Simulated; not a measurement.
# Run report: MgC12 (charge +2), single-point calculation

System: MgC12 (defect cell, 13 atoms in the cell, total charge +2).
Method: DFT LDA, scalar-relativistic, plane waves, PAW, PAW set soft_1, no spin polarisation.

The structure derives from an entry of the Crystallography Open Database. Figures and captions count atoms from 1; the log counts them from 0 in places.

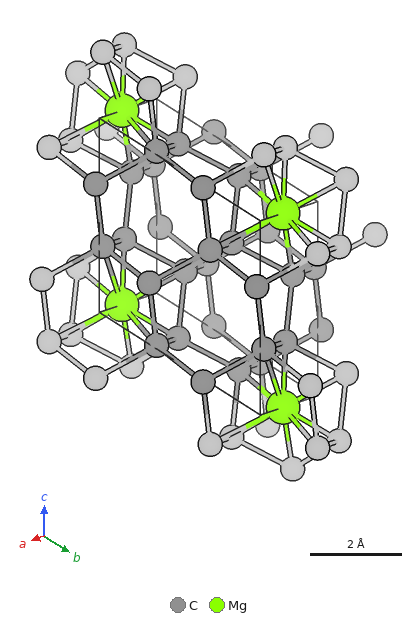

The input geometry (ball-and-stick view of the cell of the calculation, seen slightly off an axis; neighbours outside the cell are drawn fainter). Near neighbours in the crystal (not all of them lie inside the picture): C has 4 C at 1.52 to 1.55 Å; C has 4 C at 1.52 to 1.55 Å and 1 Mg at 1.44 to 1.99 Å; Mg has 9 C at 1.44 to 1.99 Å.

**Input**
```yaml
crystal:
  lattice:
    - [0.0, 0.0, 4.1358046069]
    - [3.7246012175, 2.1503995155, 0.0]
    - [-3.7246012174, 2.1503995155, 0.0]
  atoms:
    - { symbol: C, position: [0.0628326789, 0.3333333333, 0.3333333333] }
    - { symbol: C, position: [0.0628326789, 0.6666666667, 1.0] }
    - { symbol: C, position: [0.0628326789, 0.0, 0.6666666667] }
    - { symbol: C, position: [0.5628326789, 0.3333333333, 1.0] }
    - { symbol: C, position: [0.5628326789, 0.6666666667, 0.6666666667] }
    - { symbol: C, position: [0.5628326789, 0.0, 0.3333333333] }
    - { symbol: C, position: [0.4371673211, 0.3333333333, 0.3333333333] }
    - { symbol: C, position: [0.4371673211, 0.6666666667, 1.0] }
    - { symbol: C, position: [0.4371673211, 0.0, 0.6666666667] }
    - { symbol: C, position: [0.9371673211, 0.3333333333, 1.0] }
    - { symbol: C, position: [0.9371673211, 0.6666666667, 0.6666666667] }
    - { symbol: C, position: [0.9371673211, 0.0, 0.3333333333] }
    - { symbol: Mg, position: [1.6038339878, 0.0, 0.0] }
total_charge: 2
basis:
  ecutwfc: 420
kpoints:
  mp_grid: { grid: [4, 6, 6] }
hamiltonian:
  xc: lda
  pseudopotentials: { kind: paw, paw: { folder: soft_1 } }
scf:
  occupations: { method: gaussian, width: 0.05 }
output:
  forces: true
  stress: true
  eigenvalues: true
  write_density: true
  write_potential: true
  elf: true
  volumetric_format: npy
```

Machine: 4 threads of Arm Neoverse V1, 24 GiB of memory available, shared host.

Run as:
```bash
dft run input.yaml --threads 4 --pin off --max-ram 8192MiB --backend cpu --events-out ev --progress --plain --runs-dir out
```

**Log**
```
Warning: [file] the record states the generating functional pbe (its physics header spells it `PBE`), which answers neither for hamiltonian.xc's functional nor for the lda family's — results may be inconsistent (PPs are generated against a specific XC)
Warning: [file] the record states the generating functional pbe (its physics header spells it `PBE`), which answers neither for hamiltonian.xc's functional nor for the lda family's — results may be inconsistent (PPs are generated against a specific XC)
Engine: dft, aarch64-unknown-linux-gnu
Pseudopotentials: kind: paw
Pseudopotential: C, paw, valence charge 4, recommended cutoff 420 eV (normal), [file]
Pseudopotential: Mg, paw, valence charge 10, recommended cutoff 420 eV (normal), [file]
Functional definition: SPW92
  exchange = slater_x
  correlation = pw_c
Crystal: 13 atoms, lattice volume = 66.250 Å³
Basis set: ecut = 420 eV, 1279 PW (Γ)
Bands: 41, of which v1, the nominal top of the filled ones, is band 28 counted from 1 (27 counted from 0)
Symmetry: 6 space group operations
Space group: P31m (ITA 157), of the structure as read, at distance tolerance 4.0e-5 Å
k-points: 24 of 144 (time reversal used)
Non-local potential: C, projectors of the file, l = 0: 2, l = 1: 2, l = 2: 1
Non-local potential: Mg, projectors of the file, l = 0: 3, l = 1: 2, l = 2: 1
PAW form: soft (Blöchl's): semilocal exchange-correlation on the pseudo side does not see the compensation charge
PAW frozen core: C, regenerated for the run's functional, and the local potential with it (the file was generated under x = pbe(κ = 0.804, μ = 0.2195149727645171), c = pbe(β = 0.06672455060314922))
PAW frozen core: Mg, regenerated for the run's functional, and the local potential with it (the file was generated under x = pbe(κ = 0.804, μ = 0.2195149727645171), c = pbe(β = 0.06672455060314922))
PAW one-centre angular grid: C, 110 points (default); XC on 64 Gauss nodes
PAW one-centre angular grid: Mg, 110 points (default); XC on 64 Gauss nodes
Initial density: superposition of atomic densities (chi_scale 0.1, normalization cell, long waves kept (reshape's long-wave potential 0.01 eV rms))
Initial wavefunctions: pseudopotential atomic-orbital guess
Functional: x = slater, c = lda
SCF iter   1: F=—  HF=-4839.463707 eV  |F-HF|=—  |Δ(HF+E_count)|=         —  Δρ=1.94e-1  dr2=2.82e1  ethr=3.10e-3  ⟨swp⟩=6.8  Hψ=4845  notcnv=0  defer=21
preconditioner: auto → Resta (q_TF=auto, 2.653 Å⁻¹)  ε∞=4.4  [insulator: Δε(μ)=2.674 eV  Ē_g=17.097 eV  σ=0.050 eV  W_gap=1.00  n_scr=20 (ndim 8)  ℏωp=31.6 eV  f_vac=0.000  D(μ)=0.00/eV (n_scr^D=0)  ε∞_Penn≈4.4]
SCF iter   2: F=—  HF=-4829.879555 eV  |F-HF|=—  |Δ(HF+E_count)|=    9.58e0  Δρ=9.83e-2  dr2=6.89e0  ethr=3.10e-3  ⟨swp⟩=4.0  Hψ=2247  notcnv=0  defer=164
SCF iter   3: F=—  HF=-4827.059769 eV  |F-HF|=—  |Δ(HF+E_count)|=    2.82e0  Δρ=1.68e-2  dr2=1.60e-1  ethr=3.10e-3  ⟨swp⟩=3.6  Hψ=1967  notcnv=0  defer=156
SCF iter   4: F=—  HF=-4827.027360 eV  |F-HF|=—  |Δ(HF+E_count)|=   3.24e-2  Δρ=5.13e-3  dr2=1.07e-2  ethr=2.85e-4  ⟨swp⟩=2.9  Hψ=1889  notcnv=0  defer=151
SCF iter   5: F=—  HF=-4827.027095 eV  |F-HF|=—  |Δ(HF+E_count)|=   2.65e-4  Δρ=1.10e-3  dr2=5.64e-4  ethr=1.91e-5  ⟨swp⟩=2.0  Hψ=1436  notcnv=0  defer=151
SCF iter   6: F=—  HF=-4827.027108 eV  |F-HF|=—  |Δ(HF+E_count)|=   1.24e-5  Δρ=2.19e-4  dr2=2.13e-5  ethr=1.01e-6  ⟨swp⟩=2.1  Hψ=1387  notcnv=0  defer=151
SCF iter   7: F=—  HF=-4827.027117 eV  |F-HF|=—  |Δ(HF+E_count)|=   8.99e-6  Δρ=6.37e-5  dr2=1.82e-6  ethr=3.80e-8  ⟨swp⟩=2.0  Hψ=1488  notcnv=0  defer=151
SCF iter   8: F=—  HF=-4827.027117 eV  |F-HF|=—  |Δ(HF+E_count)|=   2.80e-8  Δρ=1.47e-5  dr2=1.08e-7  ethr=3.25e-9  ⟨swp⟩=2.0  Hψ=1384  notcnv=0  defer=151
SCF iter   9: F=-4827.027117 eV  HF=-4827.027117 eV  |F-HF|=2.94e-10  |Δ(HF+E_count)|=   2.57e-8  Δρ=3.13e-6  dr2=3.17e-9  ethr=1.79e-10  ⟨swp⟩=18.0  Hψ=7989  notcnv=0
SCF 1 converged in 9 iterations: F = -4827.027117 eV  dr2 = 3.17e-9
  greatest PAW one-centre occupation: 1.017 electrons in one spin orbital (limit 2), on the Mg atom at site 12 (counted from 0), in its partial waves of l = 1
SCF converged after 9 iterations
Free energy (F): -4827.027117 eV
Harris-Foulkes:  -4827.027117 eV  (|F-HF|=2.94e-10)
Internal energy: -4827.027117 eV  (E = F + TS)
E sigma→0 (E₀):  -4827.027117 eV
Fermi energy:    17.140619 eV
--- Per-component energies (eV) ---
  E_band       = 20.512443
  E_kinetic    = 1161.976255
  E_local      = -2423.280634  (includes V_loc(G=0)·N_el)
  E_nonlocal   = 488.063396
  E_hartree    = 822.633735
  E_xc         = -590.504548
  E_vxc        = -732.604026  (∫ρ·V_xc dr)
  E_paw        = -1377.566668  (= ΣΔE_a)
  E_vpaw       = -118.910037  (= ΣTr[D̂ρ^β])
  E_aug_tail   = 0.000102  (compensation charges beyond the density's cutoff)
  E_ewald      = -2909.253224
  E_core_change = 0.904469  (= ΣΔE_core)
  E_smearing   = -0.000000  (= −TS)
  E_closure    = -0.000000  (closes the sum)
  E_deformation_potential = 51.651560  (in the stress; not in F)
  Σ components = -4827.027117   (vs F -4827.027117, Δ=0.00e0)
--- Forces (eV/Å), atoms counted from 1 ---
  atom   1  C      0.00000000     0.48630641    -0.39986581
  atom   2  C     -0.42115370    -0.24315320    -0.39986581
  atom   3  C      0.42115370    -0.24315320    -0.39986581
  atom   4  C     16.82414505     9.71342467    -2.84537816
  atom   5  C     -0.00000000   -19.42684934    -2.84537816
  atom   6  C    -16.82414505     9.71342467    -2.84537816
  atom   7  C      0.00000000    10.08476561    -5.09932969
  atom   8  C     -8.73366321    -5.04238280    -5.09932969
  atom   9  C      8.73366321    -5.04238280    -5.09932969
  atom  10  C      1.19278961     0.68865740     1.63159939
  atom  11  C     -0.00000000    -1.37731480     1.63159939
  atom  12  C     -1.19278961     0.68865740     1.63159939
  atom  13  Mg     0.00000000     0.00000000    20.13890441
  max |Σ_I F_I| component: 1.84e-5 eV/Å
--- Stress (GPa, compression-positive) ---
      193.007997       0.000000       0.000000
        0.000000     193.007997       0.000000
        0.000000       0.000000      74.004465
  P = ⅓ Tr σ = 153.3402 GPa (1533.402 kbar)
--- Band table (eV; the first three rows and the last of 24) ---
  k-point 0: bands = ["-59.8239", "-27.8078", "-27.8078", "-26.8583", "-6.1029", "-0.2782", "0.9965", "0.9965", "1.2455", "1.2455", "1.7975", "4.5419", "4.6467", "5.6625", "5.6625", "6.3658", "6.3658", "7.9575", "7.9575", "8.5413", "8.5413", "8.7834", "8.8656", "11.7390", "11.7390", "15.1403", "15.5939", "15.5939", "18.6867", "19.3111", "20.6924", "20.6952", "20.6952", "24.0379", "25.1953", "25.1953", "26.6027", "26.6027", "27.3018", "27.3018", "27.8502"]
  k-point 1: bands = ["-59.8239", "-27.8082", "-27.8079", "-26.8582", "-5.8627", "-0.5534", "-0.0738", "0.1412", "1.4337", "2.0105", "2.4382", "4.4828", "5.0943", "5.3834", "5.6550", "6.2492", "6.7110", "7.2512", "7.5917", "9.1037", "9.3845", "9.6309", "9.9133", "10.8787", "11.4001", "14.6795", "14.7820", "15.1684", "19.2079", "19.9124", "20.7874", "21.1009", "21.1580", "24.5287", "24.6257", "25.4494", "25.6936", "26.0260", "26.3958", "26.4899", "26.8035"]
  k-point 2: bands = ["-59.8239", "-27.8090", "-27.8079", "-26.8581", "-5.1521", "-2.3956", "-0.4465", "0.5269", "1.0553", "2.6269", "2.8895", "3.8275", "4.6058", "5.6153", "5.8591", "6.3475", "7.0160", "8.0659", "8.5586", "9.1958", "9.3977", "10.3709", "10.7554", "11.2015", "11.7200", "12.8084", "13.7378", "14.1417", "20.3930", "20.8435", "21.4678", "21.5868", "21.9167", "22.2641", "24.2852", "24.7873", "25.1413", "25.3378", "25.8513", "26.0494", "26.4682"]
  k-point 23: bands = ["-59.8239", "-27.8084", "-27.8084", "-26.8606", "-2.2175", "-1.8465", "-1.8465", "-1.5411", "-1.2397", "-1.2397", "5.0639", "5.0639", "6.3902", "6.4541", "6.4541", "6.7053", "9.8633", "9.8633", "9.8904", "10.1919", "10.3274", "10.3274", "10.4461", "10.5301", "10.5301", "11.6911", "11.6911", "11.8782", "20.3950", "20.3950", "21.3211", "22.0102", "22.0102", "22.0240", "23.7549", "23.7549", "24.0493", "24.1535", "24.1535", "24.9218", "26.2626"]
```

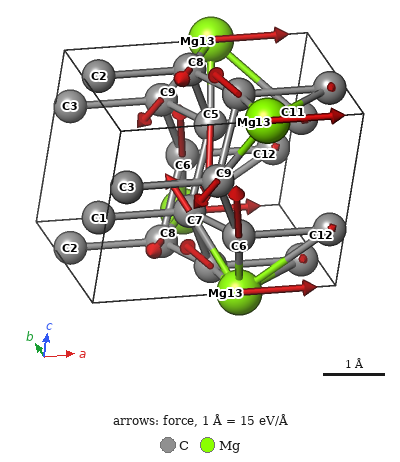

Forces on the atoms as red arrows (ball-and-stick view of the cell of the calculation, seen slightly off an axis; atoms are numbered from 1 in the order of the input); the smallest are left out. The largest act on Mg13 (20.14 eV/Å); C4, C5, C6 (19.63 eV/Å); C7, C8, C9 (11.30 eV/Å). The geometry is not a stationary point of this energy.

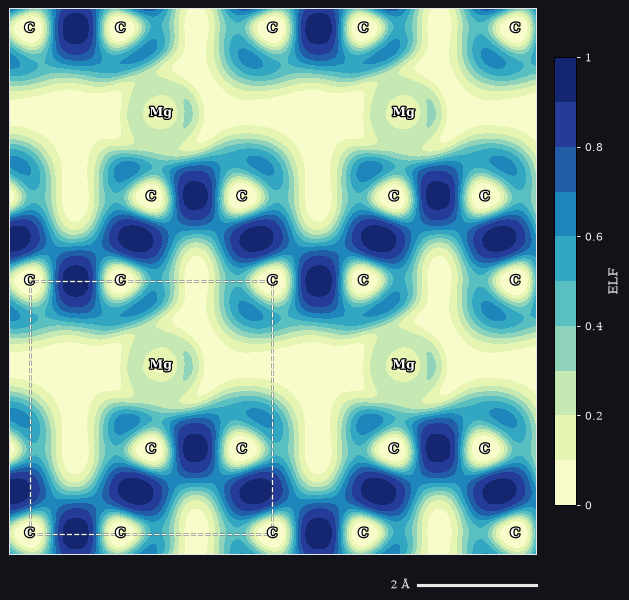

Electron localisation function on the (011̄) plane of the calculation cell. Mg–C (1.44 Å): the ELF is about 0.30 at the midpoint. Mg–C (1.59 Å): the ELF is about 0.35 at the midpoint. The fields are those of the smooth PAW valence density.

**Key numbers**

```csv
quantity,value
outcome,converged
electrons treated,56
free energy,−4827.0271 eV
Fermi energy,17.141 eV
gap on the k-point mesh,3.09 eV
pressure,153.34 GPa
largest force (length of the vector),20.139 eV/Å
wall time,3.1 s (CPU time 11 s)
peak memory,0.36 GiB
```

**Notes**

Warnings of the run: the PAW datasets were made with another functional.
